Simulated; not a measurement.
# Density of states and valence spectrum of 1T-SnSe₂ monolayer

1T-SnSe₂ monolayer, with a = 3.811 Å in the plane. Computed with PBEsol (a plane-wave cutoff of 420 eV and 12 × 12 × 1 k-points). Each shell's density of states is weighted with its atomic cross section and its angular factor (linearly polarised light, analyser at 10°) and broadened (Gaussian of 0.6 eV, Lorentzian of 0.1 eV). Atoms further below the surface count less.

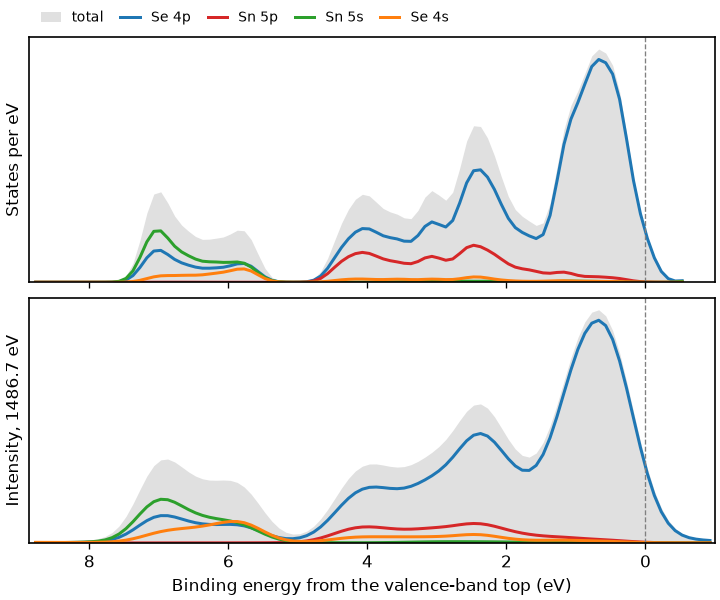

Of the intensity that the plotted states yield at 1486.7 eV no shell's share differs by more than 8 points from its share of the states, so the spectrum follows the density of states. In the plot the spectrum peaks at 0.7 eV (Se 4p, 96 %), 2.4 eV (Se 4p, 79 %) and 6.9 eV (Sn 5s, 52 %). Other strong lines lie outside the plot: Se 4s at 11.8 eV and Sn 4d at 21.1 eV. Measured levels of such inner shells lie deeper. Spin–orbit coupling, left out here, splits the Sn 4d line.

The levels are Kohn–Sham ones, so measured peaks can lie elsewhere, and satellites and background are missing. Spin–orbit coupling is left out; with Se and Sn it would split and shift some states.

The run (SCF, states at listed k-points and DOS, PBEsol, SnSe2, 3 atoms, k-mesh 12×12×1, cutoff 420 eV) took 6.3 s on 4 threads of Arm Neoverse V1, shared host.
